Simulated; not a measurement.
## Single-point calculation of WSe2 (charge −0.1)

- system: WSe2 (6 atoms in the cell, total charge −0.1)
- method: DFT PBE, scalar-relativistic, plane waves, PAW, no spin polarisation

The structure derives from an entry of the Crystallography Open Database. Figures and captions count atoms from 1; the log counts them from 0 in places.

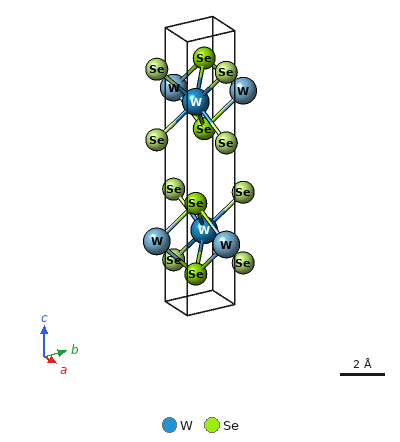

**Figure 1.** The input geometry (ball-and-stick view of the cell of the calculation, seen slightly off an axis; neighbours outside the cell are drawn fainter). Near neighbours in the crystal (not all of them lie inside the picture): W has 6 Se at 2.53 Å; Se has 3 W at 2.53 Å.

### Input file
```yaml
crystal:
  lattice:
    - [3.29, 0.0, 0.0]
    - [-1.645, 2.8492235785, 0.0]
    - [0.0, 0.0, 12.97]
  atoms:
    - { symbol: W, position: [0.3333333333, 0.6666666667, 0.25] }
    - { symbol: W, position: [0.6666666667, 0.3333333333, 0.75] }
    - { symbol: Se, position: [0.3333333333, 0.6666666667, 0.621] }
    - { symbol: Se, position: [0.6666666667, 0.3333333333, 0.121] }
    - { symbol: Se, position: [0.3333333333, 0.6666666667, 0.879] }
    - { symbol: Se, position: [0.6666666667, 0.3333333333, 0.379] }
total_charge: -0.1
basis:
  ecutwfc: 420
  fft_grid_basis: typed
kpoints:
  mp_grid: { grid: [9, 9, 2] }
hamiltonian:
  xc: pbe
scf:
  occupations: { method: gaussian, width: 0.05 }
output:
  forces: true
  stress: true
  eigenvalues: true
  bader: true
  write_density: true
  volumetric_format: npy
```

Launched with:
```bash
dft run input.yaml --threads 2 --pin off --max-ram 4096MiB --backend cpu --events-out ev --progress --plain --runs-dir out
```

### What the program printed
```
Engine: dft, x86_64-unknown-linux-gnu
Pseudopotentials: kind: paw
Pseudopotential: W, paw, valence charge 14, recommended cutoff 420 eV (normal), W.paw
Pseudopotential: Se, paw, valence charge 16, recommended cutoff 420 eV (normal), Se.paw
Functional definition: PBE
  parameter kappa = 0.804
  parameter beta = 0.06672455060314922
  exchange = pbe_x(kappa = kappa, mu = beta*pi^2/3)
  correlation = pbe_c(beta = beta)
Crystal: 6 atoms, lattice volume = 121.580 Å³
Basis set: ecut = 420 eV, 2419 PW (Γ), exchange–correlation on 48×48×180 points (8 copies of the dense FFT grid, shifted against one another)
Bands: 56, of which v1, the nominal top of the filled ones, is band 46 counted from 1 (45 counted from 0)
Symmetry: 24 space group operations
Space group: P63/mmc (ITA 194), of the structure as read, at distance tolerance 5.0e-5 Å
k-points: 24 of 162
Non-local potential: W, projectors of the file, l = 0: 3, l = 1: 2, l = 2: 2, l = 3: 1
Non-local potential: Se, projectors of the file, l = 0: 2, l = 1: 2, l = 2: 3, l = 3: 1
PAW form: soft (Blöchl's): semilocal exchange-correlation on the pseudo side does not see the compensation charge
PAW one-centre angular grid: W, 590 points (default); XC on 64 Gauss nodes
PAW one-centre angular grid: Se, 590 points (default); XC on 64 Gauss nodes
Initial density: superposition of atomic densities (neutral atoms scaled as one to the charged cell's electrons: chi_scale 0, normalization atom), corrected by the library's trained network
Initial wavefunctions: pseudopotential atomic-orbital guess
Functional: x = pbe(κ = 0.804, μ = 0.2195149727645171), c = pbe(β = 0.06672455060314922)
SCF iter   1: F=—  HF=-42647.803410 eV  |F-HF|=—  |Δ(HF+E_count)|=         —  Δρ=5.49e-3  dr2=2.87e-2  ethr=1.77e-3  ⟨swp⟩=6.2  Hψ=4895  notcnv=0
preconditioner: auto → LDOS  [insulator: Δε(μ)=0.081 eV  Ē_g=8.992 eV  σ=0.050 eV  W_gap=0.63  n_scr=40 (ndim 8)  ℏωp=20.2 eV  f_vac=0.044  D(μ)=1.68/eV (n_scr^D=6)  ε∞_Penn≈6.1  β→1.0]
SCF iter   2: F=—  HF=-42647.809391 eV  |F-HF|=—  |Δ(HF+E_count)|=   5.98e-3  Δρ=1.65e-3  dr2=6.72e-3  ethr=3.11e-5  ⟨swp⟩=2.9  Hψ=2725  notcnv=0  defer=58
SCF iter   3: F=—  HF=-42647.808025 eV  |F-HF|=—  |Δ(HF+E_count)|=   1.37e-3  Δρ=4.29e-4  dr2=5.87e-4  ethr=7.29e-6  ⟨swp⟩=2.9  Hψ=2494  notcnv=0  defer=34
automatic band count: iteration 3 solves 55 bands in place of 56: the levels show a gap, and the empty bands left out lie too high to hold charge; the band table lists the bands solved (type scf.n_extra_bands for more)
SCF iter   4: F=—  HF=-42647.807941 eV  |F-HF|=—  |Δ(HF+E_count)|=   8.32e-5  Δρ=1.11e-4  dr2=3.64e-5  ethr=6.38e-7  ⟨swp⟩=2.8  Hψ=2199  notcnv=0  defer=34
SCF iter   5: F=—  HF=-42647.807918 eV  |F-HF|=—  |Δ(HF+E_count)|=   2.36e-5  Δρ=4.41e-5  dr2=3.57e-6  ethr=3.96e-8  ⟨swp⟩=2.0  Hψ=1625  notcnv=0  defer=34
SCF iter   6: F=—  HF=-42647.807918 eV  |F-HF|=—  |Δ(HF+E_count)|=   7.09e-7  Δρ=1.34e-5  dr2=5.96e-7  ethr=3.87e-9  ⟨swp⟩=2.8  Hψ=2394  notcnv=0  defer=34
SCF iter   7: F=-42647.807919 eV  HF=-42647.807919 eV  |F-HF|=1.26e-8  |Δ(HF+E_count)|=   2.87e-7  Δρ=3.02e-6  dr2=1.22e-8  ethr=1.09e-10  ⟨swp⟩=9.2  Hψ=5515  notcnv=0
SCF 1 converged in 7 iterations: F = -42647.807919 eV  dr2 = 1.22e-8
  greatest PAW one-centre occupation: 1.000 electrons in one spin orbital (limit 2), on the Se atom at site 5 (counted from 0), in its partial waves of l = 2
```

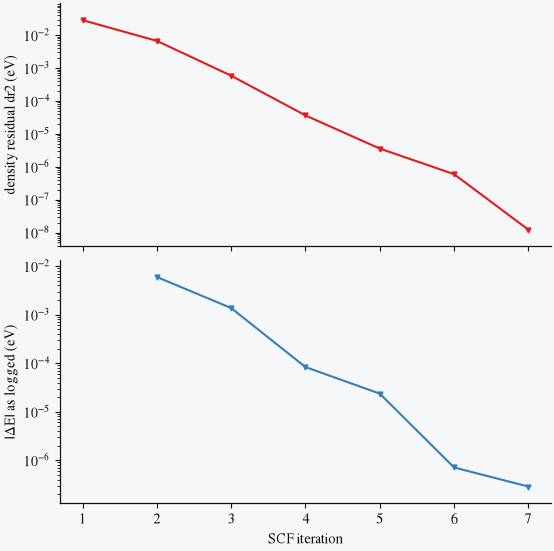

**Figure 2.** Convergence of the self-consistent field: density residual dr2 and size of the energy change against the SCF iteration. The residual falls at every step.

```
SCF converged after 7 iterations
Free energy (F): -42647.807919 eV
Harris-Foulkes:  -42647.807919 eV  (|F-HF|=1.26e-8)
Internal energy: -42647.805798 eV  (E = F + TS)
E sigma→0 (E₀):  -42647.806858 eV
Entropy (-TS):   -0.002121 eV (-0.353 meV/atom)
Fermi energy:    14.041115 eV
--- Per-component energies (eV) ---
  E_band       = -1681.417793
  E_kinetic    = 1381.698816
  E_local      = -11426.579849  (includes V_loc(G=0)·N_el)
  E_nonlocal   = -2379.636642
  E_hartree    = 5497.107146
  E_xc         = -954.479166
  E_vxc        = -875.438313  (∫ρ·V_xc dr)
  E_paw        = -24771.068171  (= ΣΔE_a)
  E_vpaw       = 624.318409  (= ΣTr[D̂ρ^β])
  E_aug_tail   = -0.002475  (compensation charges beyond the density's cutoff)
  E_ewald      = -9994.845457
  E_smearing   = -0.002121  (= −TS)
  E_closure    = -0.000000  (closes the sum)
  E_deformation_potential = -1.892139  (in the stress; not in F)
  Σ components = -42647.807919   (vs F -42647.807919, Δ=0.00e0)
--- Forces (eV/Å), atoms counted from 1 ---
  atom   1  W      0.00000000    -0.00000000     0.00000000
  atom   2  W      0.00000000     0.00000000     0.00000000
  atom   3  Se     0.00000000    -0.00000000    -0.24200933
  atom   4  Se     0.00000000     0.00000000    -0.24200933
  atom   5  Se     0.00000000    -0.00000000     0.24200933
  atom   6  Se     0.00000000     0.00000000     0.24200933
  max |Σ_I F_I| component: 9.25e-18 eV/Å
--- Stress (GPa, compression-positive) ---
        3.076498      -0.000000       0.000000
        0.000000       3.076498       0.000000
        0.000000       0.000000       4.722152
  P = ⅓ Tr σ = 3.6250 GPa (36.250 kbar)
--- Band table (eV; the first three rows and the last of 24) ---
  k-point 0: bands = ["-61.2626", "-61.2626", "-34.8902", "-34.8902", "-34.8901", "-34.8901", "-34.8896", "-34.8896", "-34.8896", "-34.8896", "-34.8622", "-34.8622", "-34.8619", "-34.8619", "-34.8611", "-34.8611", "-34.8608", "-34.8608", "-34.8507", "-34.8504", "-34.8485", "-34.8482", "-25.5605", "-25.5605", "-25.4219", "-25.4219", "-25.4219", "-25.4219", "-2.3334", "-2.0816", "-1.1576", "-0.7362", "5.8148", "6.9248", "9.3214", "10.2889", "10.2889", "10.3064", "10.3064", "11.4047", "11.4047", "11.4604", "11.4604", "11.8521", "11.8833", "12.9607", "15.5965", "15.5965", "15.6465", "15.6465", "15.6880", "15.6880", "15.8979", "15.8979", "17.4442"]
  k-point 1: bands = ["-61.2626", "-61.2626", "-34.8902", "-34.8902", "-34.8902", "-34.8902", "-34.8896", "-34.8896", "-34.8896", "-34.8896", "-34.8621", "-34.8621", "-34.8621", "-34.8621", "-34.8609", "-34.8609", "-34.8609", "-34.8609", "-34.8505", "-34.8505", "-34.8484", "-34.8484", "-25.5605", "-25.5605", "-25.4219", "-25.4219", "-25.4219", "-25.4219", "-2.2259", "-2.2259", "-0.9310", "-0.9310", "6.2767", "6.2767", "10.2975", "10.2975", "10.2975", "10.2975", "10.3520", "10.3520", "11.4326", "11.4326", "11.4326", "11.4326", "12.7424", "12.7424", "15.6019", "15.6019", "15.6019", "15.6019", "15.8121", "15.8121", "15.8121", "15.8121", "17.8077"]
  k-point 2: bands = ["-61.2614", "-61.2614", "-34.8901", "-34.8900", "-34.8897", "-34.8897", "-34.8897", "-34.8896", "-34.8891", "-34.8890", "-34.8623", "-34.8623", "-34.8620", "-34.8620", "-34.8614", "-34.8611", "-34.8611", "-34.8608", "-34.8504", "-34.8502", "-34.8482", "-34.8480", "-25.5547", "-25.5547", "-25.4498", "-25.4498", "-25.4283", "-25.4283", "-2.1476", "-1.8975", "-1.0548", "-0.6520", "6.0526", "7.1592", "9.1488", "9.7377", "9.7762", "10.4600", "10.4904", "10.6612", "11.0965", "11.1631", "11.3272", "11.8877", "12.0735", "12.6541", "15.0987", "15.2840", "15.4170", "15.4312", "15.4382", "15.6903", "15.8654", "15.9916", "18.3993"]
  k-point 23: bands = ["-61.2510", "-61.2510", "-34.8884", "-34.8884", "-34.8872", "-34.8872", "-34.8870", "-34.8870", "-34.8869", "-34.8869", "-34.8640", "-34.8640", "-34.8631", "-34.8631", "-34.8621", "-34.8621", "-34.8620", "-34.8620", "-34.8483", "-34.8483", "-34.8459", "-34.8459", "-25.5983", "-25.5983", "-25.5714", "-25.5714", "-25.5050", "-25.5050", "0.1010", "0.1010", "0.2044", "0.2044", "7.1920", "7.1920", "7.3024", "7.3024", "8.2334", "8.2334", "8.6080", "8.6080", "9.5198", "9.5198", "10.2194", "10.2194", "12.6240", "12.6240", "14.2940", "14.2940", "15.3842", "15.3842", "16.1655", "16.1655", "17.3357", "17.3357", "19.1236"]
--- Bader charges: 6 sites ---
  site symbol  charge [e]  shift [e]
     0      W      1.0628     0.0025
     1      W      1.0628     0.0025
     2     Se     -0.5564     0.0012
     3     Se     -0.5564     0.0012
     4     Se     -0.5564     0.0012
     5     Se     -0.5564     0.0012
  estimated error of the sums over rays = 7.8e-4 e
```

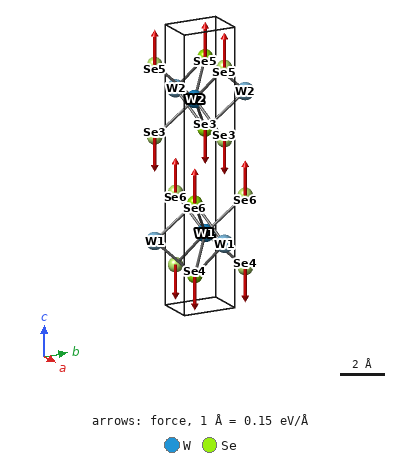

**Figure 3.** Forces on the atoms as red arrows (ball-and-stick view of the cell of the calculation, seen slightly off an axis; neighbours outside the cell are drawn fainter; atoms are numbered from 1 in the order of the input). The largest act on all 4 Se atoms (0.24 eV/Å). The geometry is not a stationary point of this energy.

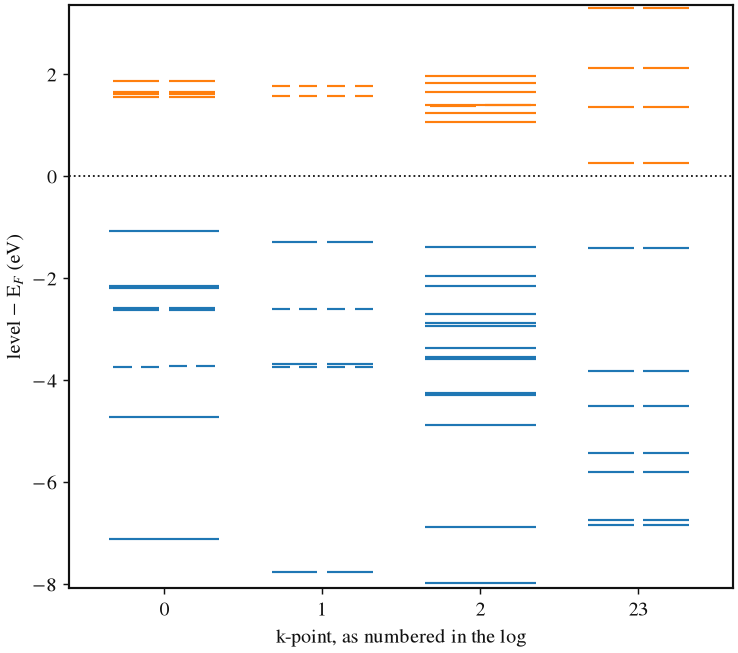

**Figure 4.** Kohn–Sham levels near the Fermi level (dotted) at the few k-points that the log prints; levels within 0.02 eV of each other stand side by side. The system is metallic on the full mesh.

### Summary

```json
{"quantity": "outcome", "value": "converged"}
{"quantity": "space group (tolerance 0.01 Å)", "value": "P6₃/mmc (194)"}
{"quantity": "electrons treated", "value": "92.100"}
{"quantity": "free energy", "value": "−42647.8079 eV"}
{"quantity": "Fermi energy", "value": "14.041 eV"}
{"quantity": "gap on the k-point mesh", "value": "none (metallic)"}
{"quantity": "pressure", "value": "3.63 GPa"}
{"quantity": "largest force (length of the vector)", "value": "0.242 eV/Å"}
{"quantity": "hardware", "value": "2 threads of Intel Xeon (Sapphire Rapids), 32 GiB of memory available, shared host"}
{"quantity": "wall time", "value": "30 s (CPU time 58 s)"}
{"quantity": "peak memory", "value": "0.54 GiB"}
```

### Remarks

Spin–orbit coupling is left out, which matters for W.
